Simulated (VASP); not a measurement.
# Gallium: formation energy of a vacancy on the Ga site, part 3 of 3

Aim: the formation energy and local structure of a vacancy on the Ga site in Gallium. The start is a cell from a database of measured crystal structures.

VASP 6.6.1; LDA; plane waves and PAW (Ga).

So far. Step 3 (Relax the host again, on a new basis): The start already met the threshold, so nothing moved. Step 4 (The supercell without the defect): The host is treated as a metal, as its relaxation found a gap under 0.3 eV or none, and only the neutral defect is run.

**5. The defect cell**

System of this step: Gallium. The cell holds 31 atoms: 31 Ga. Its edges and angles: a = 8.750 Å, b = 8.750 Å, c = 12.579 Å, α = 111.5°, β = 111.5°, γ = 118.2°. It derives from Ga (Gallium). Nearest the centre at fractional (0.536, 0.381, 0.250): Ga16 at 2.45 Å, Ga9 at 2.66 Å, Ga8 at 2.66 Å, Ga26 at 2.66 Å, Ga31 at 2.66 Å, Ga23 at 2.72 Å, Ga18 at 2.72 Å, Ga27 at 3.71 Å.

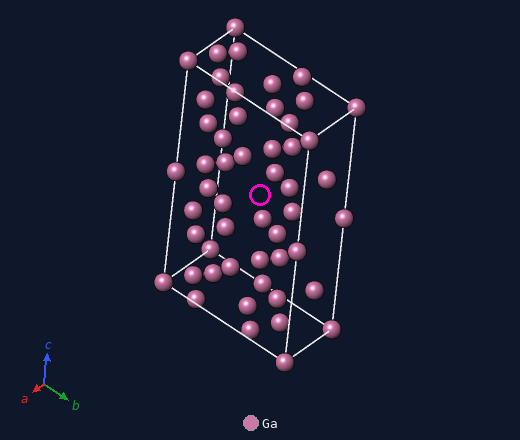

The cell of this step (gallium pink). A ring marks the centre wherever it is empty. Some periodic images of atoms are drawn too.

The host is treated as a metal, since its gap is under 0.3 eV or closed. The run keeps 2 symmetry operations, which cuts the number of k-points but bars distortions that break them. The atoms relax at the host's fixed cell.

Contents of INCAR:

```
SYSTEM = Ga
PREC = Normal
ENCUT = 300
EDIFF = 1E-05
NELM = 120
ISMEAR = 1
SIGMA = 0.2
LREAL = Auto
ALGO = Fast
GGA = CA
NBANDS = 68
LORBIT = 11
LWAVE = .FALSE.
LCHARG = .TRUE.
KPAR = 4
LASPH = .TRUE.
IBRION = 2
NSW = 50
ISIF = 2
EDIFFG = -0.03
POTIM = 0.4
MAXMIX = 40
ISYM = 2
```

Contents of POSCAR:

```
Ga
1.0
    0.0000000000      7.5075537556      4.4940684660
    0.0000000000     -7.5075537556      4.4940684660
    8.8005333268      0.0000000000     -8.9881369320
Ga
31
Direct
    0.0364040400      0.8806992600      0.2500000000
    0.0364040400      0.3806992500      0.5000000000
    0.5364040400      0.8806992600      0.5000000000
    0.5364040400      0.3806992500      0.7500000000
    0.0364040400      0.8806992600      0.7500000000
    0.0364040400      0.3806992500      0.0000000000
    0.5364040400      0.8806992600      0.0000000000
    0.8806992600      0.5364040400      0.2500000000
    0.3806992600      0.0364040400      0.2500000000
    0.3806992600      0.5364040400      0.5000000000
    0.8806992600      0.0364040400      0.5000000000
    0.8806992600      0.5364040400      0.7500000000
    0.3806992600      0.0364040400      0.7500000000
    0.3806992600      0.5364040400      0.0000000000
    0.8806992600      0.0364040400      0.0000000000
    0.4635959600      0.6193007400      0.2500000000
    0.9635959600      0.1193007500      0.2500000000
    0.9635959600      0.6193007400      0.5000000000
    0.4635959600      0.1193007500      0.5000000000
    0.4635959600      0.6193007400      0.7500000000
    0.9635959600      0.1193007500      0.7500000000
    0.9635959600      0.6193007400      0.0000000000
    0.4635959600      0.1193007500      0.0000000000
    0.1193007500      0.4635959600      0.2500000000
    0.6193007400      0.9635959600      0.2500000000
    0.6193007500      0.4635959600      0.5000000000
    0.1193007400      0.9635959600      0.5000000000
    0.1193007400      0.4635959600      0.7500000000
    0.6193007400      0.9635959600      0.7500000000
    0.6193007400      0.4635959600      0.0000000000
    0.1193007400      0.9635959600      0.0000000000
```

Contents of KPOINTS:

```
Automatic mesh
0
Gamma
6 6 6
0 0 0
```

Potentials, in the order of the species: Ga (LDA family, release 64).

Launch:

```console
$ mpirun -np 4 vasp_std
```

What it wrote:

```text
[banner, memory and clock lines left out]
running    4 mpi-ranks, on    1 nodes
 distrk:  each k-point on    1 cores,    4 groups
 distr:  one band on    1 cores,    1 groups

 POSCAR found type information on POSCAR Ga
 POSCAR found :  1 types and      31 ions
 LDA part: xc-table for (Slater(with rela. corr.)+CA(PZ))
 , standard interpolation
 POSCAR, INCAR and KPOINTS ok, starting setup
 FFT: planning ... GRIDC
 FFT: planning ... GRID_SOFT
 FFT: planning ... GRID
 WAVECAR not read
 entering main loop
       N       E                     dE             d eps       ncg     rms          rms(c)
DAV:   1     0.189224369580E+03    0.18922E+03   -0.23133E+04 10880   0.704E+02
DAV:   2    -0.914324541332E+02   -0.28066E+03   -0.26484E+03 12688   0.127E+02
DAV:   3    -0.111952979519E+03   -0.20521E+02   -0.19819E+02 13560   0.330E+01
DAV:   4    -0.112360338815E+03   -0.40736E+00   -0.40303E+00 13232   0.461E+00
DAV:   5    -0.112368335851E+03   -0.79970E-02   -0.79745E-02 13496   0.515E-01    0.148E+01
RMM:   6    -0.111139039220E+03    0.12293E+01   -0.34884E-01 10880   0.168E+00    0.849E+00
RMM:   7    -0.110534762737E+03    0.60428E+00   -0.42770E-01 10900   0.216E+00    0.671E-01
RMM:   8    -0.110527336274E+03    0.74265E-02   -0.30483E-02 10940   0.457E-01    0.366E-01
RMM:   9    -0.110526870354E+03    0.46592E-03   -0.74328E-03 11036   0.202E-01    0.106E-01
RMM:  10    -0.110526949315E+03   -0.78961E-04   -0.13465E-03 11206   0.752E-02    0.297E-02
RMM:  11    -0.110526966371E+03   -0.17057E-04   -0.23604E-04 11246   0.317E-02    0.832E-03
RMM:  12    -0.110526968664E+03   -0.22930E-05   -0.36231E-05  8176   0.122E-02
   1 F= -.11052697E+03 E0= -.11052911E+03  d E =-.110527E+03
 curvature:   0.00 expect dE= 0.000E+00 dE for cont linesearch  0.000E+00
 trial: gam= 0.00000 g(F)=  0.704E-01 g(S)=  0.000E+00 ort = 0.000E+00 (trialstep = 0.100E+01)
 search vector abs. value=  0.704E-01
 bond charge predicted
       N       E                     dE             d eps       ncg     rms          rms(c)
DAV:   1    -0.110587846208E+03   -0.60880E-01   -0.37409E-01 12672   0.157E+00    0.254E-01
RMM:   2    -0.110590277797E+03   -0.24316E-02   -0.28970E-02 10880   0.425E-01    0.650E-02
RMM:   3    -0.110590569397E+03   -0.29160E-03   -0.29247E-03 11091   0.141E-01    0.319E-02
RMM:   4    -0.110590582357E+03   -0.12960E-04   -0.37598E-04 11027   0.443E-02    0.157E-02
RMM:   5    -0.110590584876E+03   -0.25192E-05   -0.59563E-05  9475   0.174E-02
   2 F= -.11059058E+03 E0= -.11059269E+03  d E =-.636162E-01
[... from here on, the cycles between the ionic steps are left out ...]
   3 F= -.11069576E+03 E0= -.11069777E+03  d E =-.168792E+00
   4 F= -.11070070E+03 E0= -.11070268E+03  d E =-.173732E+00
   5 F= -.11075019E+03 E0= -.11075157E+03  d E =-.494884E-01
   6 F= -.11076830E+03 E0= -.11076897E+03  d E =-.675970E-01
   7 F= -.11078430E+03 E0= -.11078470E+03  d E =-.159993E-01
   8 F= -.11079661E+03 E0= -.11079651E+03  d E =-.283092E-01
   9 F= -.11080880E+03 E0= -.11080843E+03  d E =-.121938E-01
  10 F= -.11083272E+03 E0= -.11083167E+03  d E =-.361149E-01
  11 F= -.11081704E+03 E0= -.11081517E+03  d E =-.204323E-01
  12 F= -.11083744E+03 E0= -.11083608E+03  d E =-.408368E-01
  13 F= -.11085416E+03 E0= -.11085257E+03  d E =-.167194E-01
  14 F= -.11087997E+03 E0= -.11087778E+03  d E =-.425284E-01
  15 F= -.11089955E+03 E0= -.11089722E+03  d E =-.195742E-01
  16 F= -.11090987E+03 E0= -.11090747E+03  d E =-.298999E-01
  17 F= -.11092322E+03 E0= -.11092063E+03  d E =-.133474E-01
  18 F= -.11092610E+03 E0= -.11092342E+03  d E =-.162266E-01
  19 F= -.11093695E+03 E0= -.11093429E+03  d E =-.108467E-01
  20 F= -.11094029E+03 E0= -.11093764E+03  d E =-.141901E-01
  21 F= -.11094650E+03 E0= -.11094390E+03  d E =-.620883E-02
  22 F= -.11094668E+03 E0= -.11094410E+03  d E =-.639443E-02
  23 F= -.11094903E+03 E0= -.11094649E+03  d E =-.234408E-02
  24 F= -.11094917E+03 E0= -.11094664E+03  d E =-.248396E-02
 curvature:  -5.14 expect dE=-0.330E-02 dE for cont linesearch -0.270E-06
 trial: gam= 0.69396 g(F)=  0.641E-03 g(S)=  0.000E+00 ort =-0.101E-04 (trialstep = 0.416E+01)
 search vector abs. value=  0.156E-02
 bond charge predicted
       N       E                     dE             d eps       ncg     rms          rms(c)
DAV:   1    -0.110950825624E+03   -0.16669E-02   -0.99488E-02 10960   0.849E-01    0.122E-01
RMM:   2    -0.110951157389E+03   -0.33176E-03   -0.43401E-03 10880   0.167E-01    0.938E-02
RMM:   3    -0.110951115309E+03    0.42080E-04   -0.52905E-04 10902   0.590E-02    0.373E-02
RMM:   4    -0.110951108715E+03    0.65941E-05   -0.10453E-04 10916   0.219E-02    0.210E-02
RMM:   5    -0.110951108137E+03    0.57740E-06   -0.20290E-05  7424   0.947E-03
  25 F= -.11095111E+03 E0= -.11094862E+03  d E =-.194123E-02
 trial-energy change:   -0.001941  1 .order   -0.001904   -0.002640   -0.001167
 step:   7.4593(harm=  7.4593)  dis= 0.02101  next Energy=  -110.951533 (dE=-0.237E-02)
 reached required accuracy - stopping structural energy minimisation
```

The job ended after 38 min (4 MPI ranks of AMD EPYC 9R45, shared host; peak memory 3.5 GiB).

From OUTCAR (step 5):

```text
   k-points           NKPTS =     80   k-points in BZ     NKDIM =     80   number of bands    NBANDS=     68

   NELECT =      93.0000    total number of electrons

 E-fermi :   2.4547

 k-point     1 :       0.0000    0.0000    0.0000
  band No.  band energies     occupation
    ...
     42       1.8966      2.00057
     43       1.9599      2.00260
     44       2.0158      2.00811
     45       2.1105      2.03525
     46       2.3182      1.90722
     47       2.5418      0.33522
     48       2.5679      0.19210
     49       2.6398     -0.03112
     50       2.7506     -0.05714
     51       2.7685     -0.04903
    ...

  Total       -9.5746331     -0.3981153     -4.8109969      0.0000000      0.8516977      0.0000000
  in kB      -25.8318553     -1.0740942    -12.9798161      0.0000000      2.2978355      0.0000000
  external PRESSURE =     -13.2952552 kB  Pullay stress =       0.0000000 kB

 POSITION                                       TOTAL-FORCE (eV/Angst)
 -----------------------------------------------------------------------------------
      2.20013     -6.34668      1.94841         0.000000      0.024869     -0.015678
      4.38968     -2.62443     -2.62164        -0.001495     -0.008195      0.002886
      4.30735     -2.58433      1.94370        -0.001128      0.001878     -0.011749
      6.60040      1.17317     -2.65199         0.000000     -0.004708      0.024253
      6.60040     -6.37107     -2.62727         0.000000      0.018560      0.010646
      0.09292     -2.58433      1.94370         0.001128      0.001878     -0.011749
      0.01058     -2.62443      6.36649         0.001495     -0.008195      0.002886
      2.20013      2.56691      4.12003         0.000000     -0.017075      0.000145
      2.20013      2.53446     -0.16071         0.000000     -0.015867      0.005095
      4.41307     -1.21464     -0.34880        -0.005989      0.002950     -0.000817
      4.31875      6.34153     -0.40550        -0.010607      0.004520      0.008285
      6.60040      2.49671     -0.34283         0.000000     -0.004332     -0.015075
      6.60040      2.59829     -4.94935         0.000000     -0.021317     -0.009423
      0.08151     -1.16602      4.08856         0.010607      0.004520      0.008285
      8.78773      6.29292     -4.84287         0.005989      0.002950     -0.000817
      2.20013     -0.32197      2.32502         0.000000      0.008893     -0.000372
      2.20013      6.28016      2.59827         0.000000      0.003208     -0.002847
      4.27114      2.50085      2.55316        -0.005994      0.016799      0.016587
      4.38518      2.55512     -1.83536         0.006355     -0.000487     -0.013256
      6.60040     -1.18241     -1.88761         0.000000     -0.017914      0.010354
      6.60040      6.30567     -1.84616         0.000000      0.012967     -0.017962
      0.01508      2.55512      7.15277        -0.006355     -0.000487     -0.013256
      0.12912      2.50085      2.55316         0.005994      0.016799      0.016587
      2.20013     -2.58018      0.42613         0.000000     -0.002134     -0.002095
[...]
-----------------------------------------------------------------------------------
    total drift:                                0.000004     -0.004987     -0.010181

  FREE ENERGIE OF THE ION-ELECTRON SYSTEM (eV)
  ---------------------------------------------------
  free  energy   TOTEN  =      -110.9511081374 eV

  energy  without entropy=     -110.9436573234  energy(sigma->0) =     -110.94862453

[... 5 parts as in an earlier step ...]

[... 12 further parts left out ...]
```

This run has no spin polarisation. Its electron count is odd, so without a moment it is a metal by construction. The run keeps the 2 symmetry operations of its start, so it cannot find a distortion of lower symmetry.

Relaxation path (22 of 25):

```tsv
step	energy less that of the first step (eV)	largest force (eV/Å)
1	0.0000	0.5387
2	-0.0636	0.4687
3	-0.1688	0.2659
4	-0.1737	0.3128
6	-0.2413	0.2096
7	-0.2573	0.2173
8	-0.2696	0.2343
9	-0.2818	0.2395
10	-0.3058	0.2497
11	-0.2901	0.3231
12	-0.3105	0.2492
14	-0.3530	0.1651
15	-0.3726	0.1231
16	-0.3829	0.1441
17	-0.3963	0.1101
18	-0.3991	0.1057
19	-0.4100	0.0791
20	-0.4133	0.0896
22	-0.4197	0.0590
23	-0.4221	0.0434
24	-0.4222	0.0596
25	-0.4241	0.0294
```

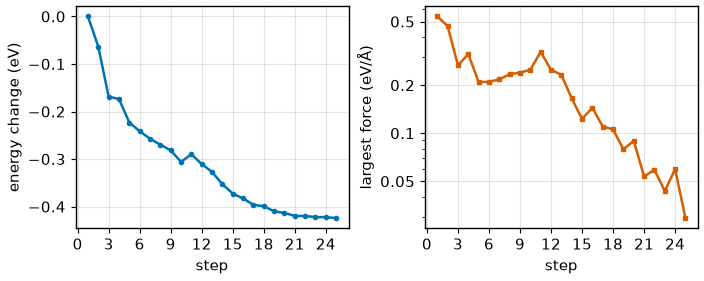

Energy and largest force along the relaxation.

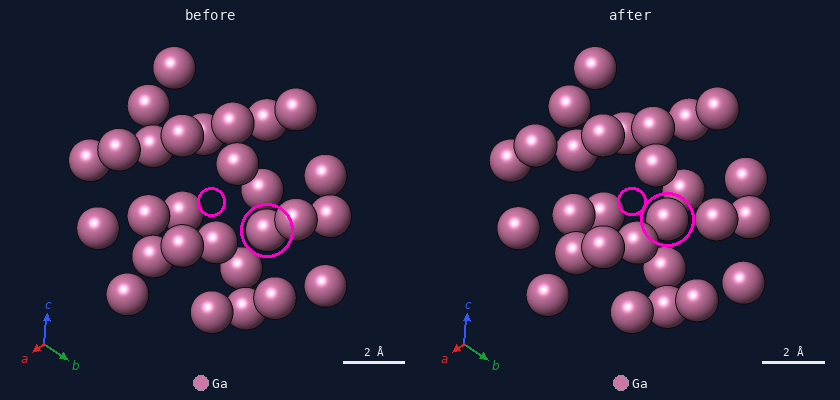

Before and after: the atoms that start within 5 Å of the centre. Ga16, which moves most, is ringed if it is among them. A ring with no atom in it marks the empty centre.

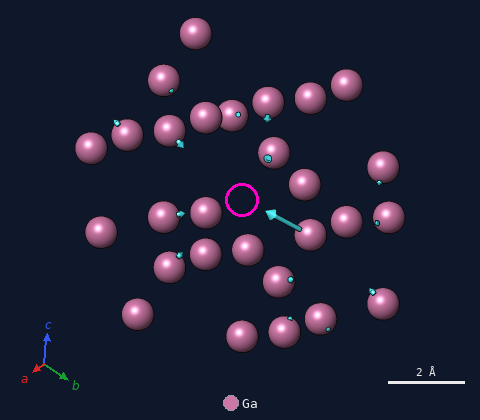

Displacements in the relaxation near the centre, exaggerated; the longest in the cell stands for 0.90 Å. A ring marks the centre wherever it is empty.

The atoms that moved most (Å):

```tsv
atom	dx	dy	dz	length
Ga16	0.000	0.847	-0.295	0.897
Ga9	0.000	-0.050	0.212	0.218
Ga31	0.143	-0.075	0.077	0.179
Ga26	-0.143	-0.075	0.077	0.179
Ga18	-0.129	-0.084	-0.066	0.168
Ga23	0.129	-0.084	-0.066	0.168
Ga25	0.000	0.051	-0.160	0.168
Ga6	0.093	0.000	0.069	0.116
```

Final coordinates:

```cif
data_structure
_symmetry_space_group_name_H-M 'P 1'
_symmetry_Int_Tables_number 1
_cell_length_a 8.7499
_cell_length_b 8.7499
_cell_length_c 12.5792
_cell_angle_alpha 111.530
_cell_angle_beta 111.530
_cell_angle_gamma 118.190
_cell_volume 593.85
loop_
_atom_site_label
_atom_site_type_symbol
_atom_site_fract_x
_atom_site_fract_y
_atom_site_fract_z
_atom_site_occupancy
Ga1 Ga 0.04409 0.88946 0.25000 1
Ga2 Ga 0.03233 0.38191 0.49880 1
Ga3 Ga 0.53358 0.87781 0.48944 1
Ga4 Ga 0.53308 0.37681 0.75000 1
Ga5 Ga 0.03339 0.88201 0.75000 1
Ga6 Ga 0.05469 0.39892 0.01056 1
Ga7 Ga 0.53474 0.88431 0.00120 1
Ga8 Ga 0.87934 0.53743 0.25000 1
Ga9 Ga 0.40091 0.06333 0.25000 1
Ga10 Ga 0.38175 0.54354 0.50145 1
Ga11 Ga 0.86797 0.02328 0.49074 1
Ga12 Ga 0.87814 0.54558 0.75000 1
Ga13 Ga 0.37239 0.02630 0.75000 1
Ga14 Ga 0.38649 0.54180 0.00926 1
Ga15 Ga 0.87884 0.04063 0.99855 1
Ga16 Ga 0.48723 0.53012 0.25000 1
Ga17 Ga 0.95733 0.12082 0.25000 1
Ga18 Ga 0.93594 0.60283 0.48533 1
Ga19 Ga 0.46426 0.12392 0.49829 1
Ga20 Ga 0.46124 0.61874 0.75000 1
Ga21 Ga 0.96456 0.12465 0.75000 1
Ga22 Ga 0.96769 0.62735 0.00171 1
Ga23 Ga 0.46529 0.13218 0.01467 1
Ga24 Ga 0.12557 0.46925 0.25000 1
Ga25 Ga 0.60494 0.94243 0.25000 1
Ga26 Ga 0.60658 0.46082 0.48373 1
Ga27 Ga 0.11479 0.95906 0.49865 1
Ga28 Ga 0.11556 0.46496 0.75000 1
Ga29 Ga 0.62426 0.97393 0.75000 1
Ga30 Ga 0.61749 0.46176 0.00135 1
Ga31 Ga 0.13913 0.99336 0.01627 1
```

Numbers from this step:

```
electronic cycles       : 146
electrons               : 93
free energy (TOTEN)     : -110.9511 eV
energy at zero smearing : -110.9486 eV
Fermi energy            : 2.455 eV
```

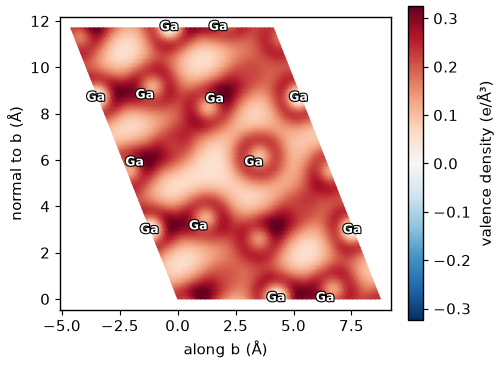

Valence density in the bc plane at fractional x = 0.536, through the centre, with atoms of Ga within 0.45 Å of it. It is the smooth field of the valence electrons, not physical close to the nuclei.

The run ended after 25 ionic steps, 0.424 eV below its first step, once the forces on the free atoms met EDIFFG = -0.03.

The 7 first neighbours (Ga) lie 2.65 Å from the site on average (2.45 to 2.72) in the perfect crystal and 2.40 Å on average after the relaxation (-9.5 %, spread from 1.56 to 2.65 Å).

**6. Formation energies**

This step: point defect, LDA; plane waves and PAW (VASP 6.6.1).

This step runs nothing: it gathers the runs above.

This step gave:

```
formation energy of the neutral defect : 0.8946 eV
```

Formation energy:

```tsv
formation energy (eV)	largest move (Å)
0.8946	0.8967
```

E_f is E(defect cell) less E(perfect cell), corrected for the atoms exchanged with their references.

References, in eV an atom: Ga -3.608 (the host). They were run at the supercell's cutoff and functional, without U, and count each element from its own phase.

**7. What came out**

| Quantity | Value |
| --- | --- |
| formation energy at charge 0 | 0.895 eV |

**Reading.** A vacancy on the Ga site costs 0.89 eV, with every exchanged atom at the energy of its element. The 7 first neighbours (Ga) lie 2.65 Å from the site on average (2.45 to 2.72) in the perfect crystal and 2.40 Å on average after the relaxation (-9.5 %, spread from 1.56 to 2.65 Å). With metallic smearing the value can move by tenths of an eV with the k mesh. The supercell of 32 atoms is small, so interactions between images remain.

[Lines on the potential files, build, host, timing and source positions are cut from VASP's logs without a mark.]

[Logs are printed without paths, hosts, clocks, repeated set-up lines and the standing remarks that a program may print on its own settings, such as how far it seeks lower states.]

[Hosts, paths, dates, database ids (printed as entryN), source tags and the programs' standing remarks are cut or masked in the printed files.]

[Runs that stopped without an error message from VASP are left out.]

[In band tables of VASP the shares of atoms and orbitals are scaled to a sum of 1 inside the atoms' spheres.]
